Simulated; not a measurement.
# Single-point calculation, with input and output: Th3B2C3

System: Th3B2C3 (P2/m, 8 atoms in the cell).
Method: DFT, PBE, plane waves, PAW, Ueff = 6 eV on Th f, no spin polarisation.

The structure derives from a Materials Project entry. Figures and captions count atoms from 1; the log counts them from 0 in places.

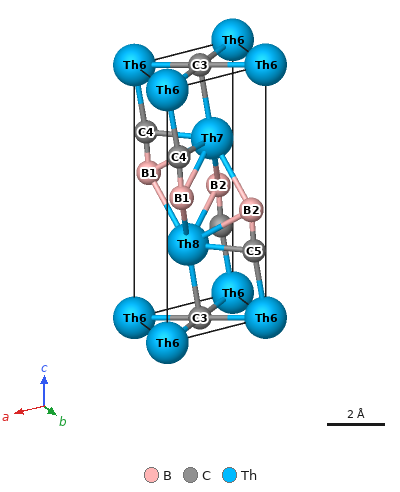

Figure 1. The structure (ball-and-stick view of the cell of the calculation, seen at an oblique angle; atoms are numbered from 1 in the order of the input).

The input:
```yaml
crystal:
  lattice:
    - [3.717782767437, 2.811556475081e-19, -0.00616667468838]
    - [2.861430575415e-19, 3.790906385842, -2.093368165523e-19]
    - [-1.571581143431, -6.218568453204e-19, 9.115013095618]
  atoms:
    - { symbol: B, position: [0.8548511259872, 1.622300090192e-19, 0.5595531838642] }
    - { symbol: B, position: [0.1451488740128, -1.622300090192e-19, 0.4404468161358] }
    - { symbol: C, position: [0.5, 0.5, -5.421010862428e-20] }
    - { symbol: C, position: [0.8823395734462, 3.257369912086e-20, 0.7239841440784] }
    - { symbol: C, position: [0.1176604265538, -3.257369912086e-20, 0.2760158559216] }
    - { symbol: Th, position: [6.032783386569e-21, 2.382247821418e-36, -2.971341406378e-21] }
    - { symbol: Th, position: [0.3766387635957, 0.5, 0.6978704917405] }
    - { symbol: Th, position: [0.6233612364043, 0.5, 0.3021295082595] }
basis:
  ecutwfc: 420
  ecutrho_ratio: 4
kpoints:
  mp_grid: { grid: [6, 6, 4] }
hamiltonian:
  xc: pbe
  hubbard: { sites: [{ species: Th, l: f, u_eff: 6.0 }], double_counting: fll }
scf:
  occupations: { method: gaussian, width: 0.05 }
  algorithm: direct_min
output:
  forces: true
  stress: true
```

Machine: 8 threads of Arm Neoverse V1, 24 GiB of memory available, shared host.

Launch command:
```bash
dft run input.yaml --threads 8 --pin off --max-ram 12288MiB --backend cpu --events-out ev --progress --plain --runs-dir out
```

What the program printed:
```
B: projections on atomic orbitals take those of the free atom [He] 2s2 2p1, of charge +0.00 (hamiltonian.pseudopotentials.projection_atoms); the dataset's partial waves leave at most 3.0e-9 of an orbital's norm unspanned inside its sphere
C: projections on atomic orbitals take those of the free atom [He] 2s2 2p2, of charge +0.00 (hamiltonian.pseudopotentials.projection_atoms); the dataset's partial waves leave at most 3.7e-9 of an orbital's norm unspanned inside its sphere
Th: projections on atomic orbitals take those of the free atom [Xe 4f14 5d10] 5f0 6s2 6p6 6d2 7s2, of charge +0.00 (hamiltonian.pseudopotentials.projection_atoms); the dataset's partial waves leave at most 9.8e-5 of an orbital's norm unspanned inside its sphere
Engine: dft, aarch64-unknown-linux-gnu
Pseudopotentials: kind: paw
Pseudopotential: B, paw, valence charge 3, recommended cutoff 420 eV (normal), B.paw
Pseudopotential: C, paw, valence charge 4, recommended cutoff 420 eV (normal), C.paw
Pseudopotential: Th, paw, valence charge 12, recommended cutoff 420 eV (normal), Th.paw
Functional definition: PBE
  parameter kappa = 0.804
  parameter beta = 0.06672455060314922
  exchange = pbe_x(kappa = kappa, mu = beta*pi^2/3)
  correlation = pbe_c(beta = beta)
davidson cushion auto → on  (block headroom 8 < Hubbard manifold empty extent 21; pin scf.eigensolver.cushion to override)
Crystal: 8 atoms, lattice volume = 128.428 Å³
Basis set: ecut = 420 eV, 2489 PW (Γ), exchange–correlation on 50×54×128 points (8 copies of the dense FFT grid, shifted against one another)
Bands: 35, of which v1, the nominal top of the filled ones, is band 27 counted from 1 (26 counted from 0)
Symmetry: 4 space group operations
Space group: P2/m (ITA 10), of the structure as read, at distance tolerance 5.0e-5 Å
k-points: 56 of 144
Non-local potential: B, projectors of the file, l = 0: 2, l = 1: 2, l = 2: 1
Non-local potential: C, projectors of the file, l = 0: 2, l = 1: 2, l = 2: 1
Non-local potential: Th, projectors of the file, l = 0: 3, l = 1: 2, l = 2: 2, l = 3: 3
PAW form: soft (Blöchl's): semilocal exchange-correlation on the pseudo side does not see the compensation charge
PAW one-centre angular grid: B, 110 points (default); XC on 64 Gauss nodes
PAW one-centre angular grid: C, 110 points (default); XC on 64 Gauss nodes
PAW one-centre angular grid: Th, 590 points (default); XC on 64 Gauss nodes
Initial density: superposition of atomic densities (chi_scale 0.1, normalization cell, long waves of neutral atoms under a Hubbard term (reshape's long-wave potential 0.04 eV rms, cloud 2.90 Å wide))
Initial wavefunctions: pseudopotential atomic-orbital guess
Functional: x = pbe(κ = 0.804, μ = 0.2195149727645171), c = pbe(β = 0.06672455060314922)
iter 1 solved again at ethr=3.23e-2 eV; its pass at ethr=1.00e-1 eV (dr2=1.74e1 eV) is discarded
SCF iter   1: F=—  HF=-40769.747883 eV  |F-HF|=—  |Δ(HF+E_count)|=         —  Δρ=8.54e-2  dr2=1.74e1  ethr=3.23e-2  ⟨swp⟩=2.0  Hψ=11681  notcnv=0
preconditioner: auto → Kerker (q_TF=auto, 2.361 Å⁻¹)  [metal: Δε(μ)=0.026 eV  Ē_g=12.433 eV  σ=0.050 eV  W_gap=0.27  n_scr=24 (ndim 8)  ℏωp=22.7 eV  f_vac=0.000  D(μ)=1.90/eV (n_scr^D=4)]
SCF iter   2: F=—  HF=-40768.057745 eV  |F-HF|=—  |Δ(HF+E_count)|=    1.69e0  Δρ=6.73e-2  dr2=1.11e1  ethr=3.22e-2  ⟨swp⟩=6.7  Hψ=7023  notcnv=0  defer=5
preconditioner: auto → Resta (q_TF=auto, 2.361 Å⁻¹)  ε∞=4.8  [insulator: Δε(μ)=0.054 eV  Ē_g=11.644 eV  σ=0.050 eV  W_gap=0.52  n_scr=24 (ndim 8)  ℏωp=22.7 eV  f_vac=0.000  D(μ)=1.53/eV (n_scr^D=4)  ε∞_Penn≈4.8]
SCF iter   3: F=—  HF=-40765.654397 eV  |F-HF|=—  |Δ(HF+E_count)|=    2.40e0  Δρ=9.97e-3  dr2=1.37e0  ethr=2.06e-2  ⟨swp⟩=4.9  Hψ=4914  notcnv=0  defer=51
iter 4 solved again at ethr=5.52e-6 eV; its pass at ethr=2.53e-3 eV (dr2=2.98e-3 eV) is discarded
SCF iter   4: F=—  HF=-40765.548025 eV  |F-HF|=—  |Δ(HF+E_count)|=   1.06e-1  Δρ=9.32e-4  dr2=3.49e-3  ethr=5.52e-6  ⟨swp⟩=8.9  Hψ=15496  notcnv=0  defer=74
SCF iter   5: F=—  HF=-40765.547399 eV  |F-HF|=—  |Δ(HF+E_count)|=   6.26e-4  Δρ=1.55e-4  dr2=9.96e-5  ethr=5.52e-6  ⟨swp⟩=3.2  Hψ=4241  notcnv=0  defer=12
SCF iter   6: F=—  HF=-40765.547403 eV  |F-HF|=—  |Δ(HF+E_count)|=   3.92e-6  Δρ=4.43e-5  dr2=5.79e-6  ethr=1.84e-7  ⟨swp⟩=4.3  Hψ=5484  notcnv=0  defer=3
SCF iter   7: F=—  HF=-40765.547403 eV  |F-HF|=—  |Δ(HF+E_count)|=   2.29e-7  Δρ=1.79e-5  dr2=8.12e-7  ethr=1.07e-8  ⟨swp⟩=4.2  Hψ=5458  notcnv=0
SCF iter   8: F=—  HF=-40765.547403 eV  |F-HF|=—  |Δ(HF+E_count)|=   1.13e-7  Δρ=3.88e-6  dr2=4.79e-8  ethr=1.50e-9  ⟨swp⟩=3.3  Hψ=4525  notcnv=0
SCF iter   9: F=-40765.547403 eV  HF=-40765.547403 eV  |F-HF|=2.66e-9  |Δ(HF+E_count)|=   2.58e-9  Δρ=1.16e-6  dr2=3.31e-9  ethr=8.87e-11  ⟨swp⟩=4.4  Hψ=6184  notcnv=0
SCF 1 converged in 9 iterations: F = -40765.547403 eV  dr2 = 3.31e-9
  Residual-converged pass: ⟨swp⟩=3.0  Hψ=5168  notcnv=0  max |occ|·‖R‖ = 6.1e-6 eV (tolerance 6.7e-6 eV)  dr2=3.24e-9  dr2_onsite=5.29e-11  max |Δocc| = 2.2e-9
  greatest PAW one-centre occupation: 0.979 electrons in one spin orbital (limit 2), on the Th atom at site 5 (counted from 0), in its partial waves of l = 0
```

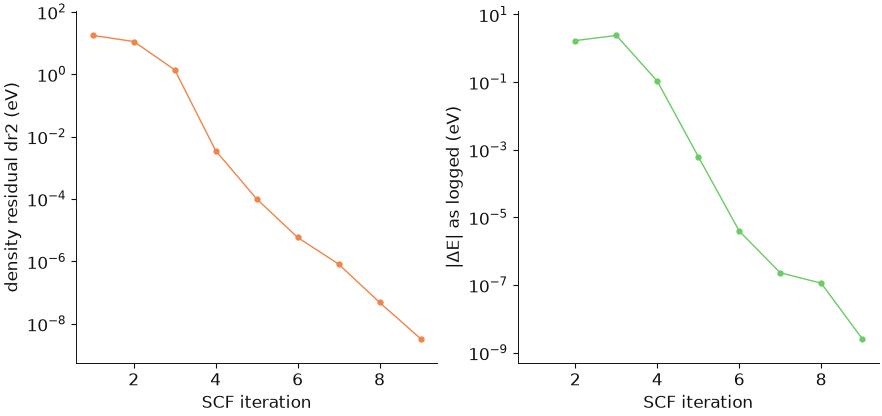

Figure 2. Convergence of the self-consistent field: density residual dr2 and size of the energy change against the SCF iteration. The residual falls at every step.

```
SCF converged after 9 iterations
Stability not checked: this state was not tested for a lower state beside it, because a direct minimisation reached the state, and no test of it is asked (direct_minimisation; see scf.lower_state_search)
Free energy (F): -40765.547403 eV
Harris-Foulkes:  -40765.547403 eV  (|F-HF|=2.66e-9)
Internal energy: -40765.543949 eV  (E = F + TS)
E sigma→0 (E₀):  -40765.545676 eV
Entropy (-TS):   -0.003455 eV (-0.432 meV/atom)
Fermi energy:    14.263417 eV
--- Per-component energies (eV) ---
  E_band       = 89.858670
  E_kinetic    = 1032.534159
  E_local      = -1136.054735  (includes V_loc(G=0)·N_el)
  E_nonlocal   = 564.295312
  E_hartree    = 285.864168
  E_xc         = -1380.190130
  E_vxc        = -793.450881  (∫ρ·V_xc dr)
  E_hubbard    = 2.483049  (on-site DFT+U / exact-exchange correction)
  E_vhub       = 2.419741  (the Hubbard potential's part of the band-sum identity)
  E_paw        = -36589.356428  (= ΣΔE_a)
  E_vpaw       = -151.613283  (= ΣTr[D̂ρ^β])
  E_aug_tail   = 0.000012  (compensation charges beyond the density's cutoff)
  E_ewald      = -3545.119355
  E_smearing   = -0.003455  (= −TS)
  E_closure    = -0.000000  (closes the sum)
  Σ components = -40765.547403   (vs F -40765.547403, Δ=0.00e0)
--- Forces (eV/Å), atoms counted from 1 ---
  atom   1  B     -0.06213106     0.00000000     0.07823891
  atom   2  B      0.06213106    -0.00000000    -0.07823891
  atom   3  C      0.00000000     0.00000000     0.00000000
  atom   4  C      0.00799287    -0.00000000    -0.30395964
  atom   5  C     -0.00799287     0.00000000     0.30395964
  atom   6  Th     0.00000000     0.00000000     0.00000000
  atom   7  Th     0.03719867     0.00000000    -0.01834444
  atom   8  Th    -0.03719867     0.00000000     0.01834444
  max |Σ_I F_I| component: 5.90e-17 eV/Å
--- Stress (GPa, compression-positive) ---
        5.858709       0.000000       0.256029
        0.000000       4.760233       0.000000
        0.256030       0.000000       3.621379
  P = ⅓ Tr σ = 4.7468 GPa (47.468 kbar)
--- Band table (eV; the first three rows and the last of 56) ---
  k-point 0: bands = ["-25.4287", "-25.4079", "-24.7190", "-3.6755", "-3.6266", "-3.1020", "-2.9985", "-2.9905", "-2.9684", "-2.5782", "-2.2967", "-2.2295", "1.9630", "2.7946", "4.7767", "7.1752", "10.5115", "11.3847", "11.8635", "12.0863", "12.2675", "12.6837", "12.7931", "12.8642", "13.3429", "13.9924", "14.0718", "14.2427", "14.4431", "14.5786", "16.1208", "16.2142", "17.2330", "17.9692", "18.1272"]
  k-point 1: bands = ["-25.4272", "-25.4096", "-24.7190", "-3.8252", "-3.4054", "-3.0886", "-3.0143", "-3.0137", "-2.9421", "-2.6655", "-2.2941", "-2.2318", "2.0785", "2.6702", "4.8113", "7.2576", "10.0447", "11.6129", "11.8699", "12.0218", "12.3238", "12.7069", "12.8742", "13.0321", "13.2447", "13.9001", "14.1623", "14.3188", "14.3545", "14.5760", "16.0250", "16.6926", "17.4746", "17.7187", "17.9510"]
  k-point 2: bands = ["-25.4253", "-25.4116", "-24.7189", "-3.8856", "-3.2420", "-3.0626", "-3.0428", "-3.0261", "-2.9237", "-2.7869", "-2.2916", "-2.2341", "2.2988", "2.4421", "4.8447", "7.3527", "9.7004", "11.6566", "11.8764", "12.0956", "12.2551", "12.7901", "12.9676", "12.9900", "13.5047", "13.7170", "14.1547", "14.1741", "14.1933", "14.9971", "15.8614", "17.6536", "17.6542", "17.6611", "17.7550"]
  k-point 55: bands = ["-25.3274", "-25.3237", "-24.6308", "-3.9288", "-3.8835", "-3.8783", "-3.7955", "-3.1923", "-3.1062", "-3.0520", "-2.9633", "-2.8449", "2.4635", "2.5618", "4.9797", "7.6772", "9.2748", "10.6846", "11.0829", "12.0578", "12.0738", "12.4352", "12.5016", "13.2713", "13.2944", "13.5429", "14.4377", "14.9401", "16.1150", "16.3540", "17.1274", "18.2985", "19.0356", "19.0456", "19.1081"]
Occupation matrices written to [file]
```

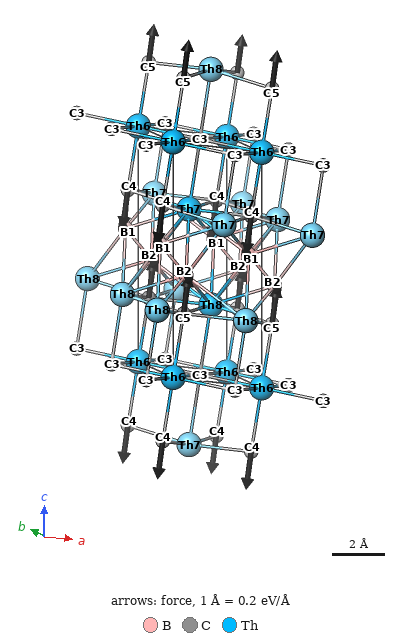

Figure 3. Forces on the atoms as black arrows (ball-and-stick view of the cell of the calculation, seen slightly off an axis; neighbours outside the cell are drawn fainter; atoms are numbered from 1 in the order of the input). The largest act on C4, C5 (0.30 eV/Å); B1, B2 (0.10 eV/Å). The geometry is not a stationary point of this energy.

Results in brief:

```json
{"quantity": "outcome", "value": "converged"}
{"quantity": "space group (tolerance 0.01 Å)", "value": "P2/m (10)"}
{"quantity": "electrons treated", "value": "54"}
{"quantity": "free energy", "value": "−40765.5474 eV"}
{"quantity": "Fermi energy", "value": "14.263 eV"}
{"quantity": "pressure", "value": "4.75 GPa"}
{"quantity": "largest force (length of the vector)", "value": "0.304 eV/Å"}
{"quantity": "wall time", "value": "21 s (CPU time 2.7 min)"}
{"quantity": "peak memory", "value": "1.2 GiB"}
```

Remarks:

Settings chosen away from the usual ones: hamiltonian.hubbard = {"sites": [{"species": "Th", "l": "f", "u_eff": 6.0}], "double_counting": "fll"}, scf.algorithm = "direct_min". Spin–orbit coupling is left out, which matters for Th.
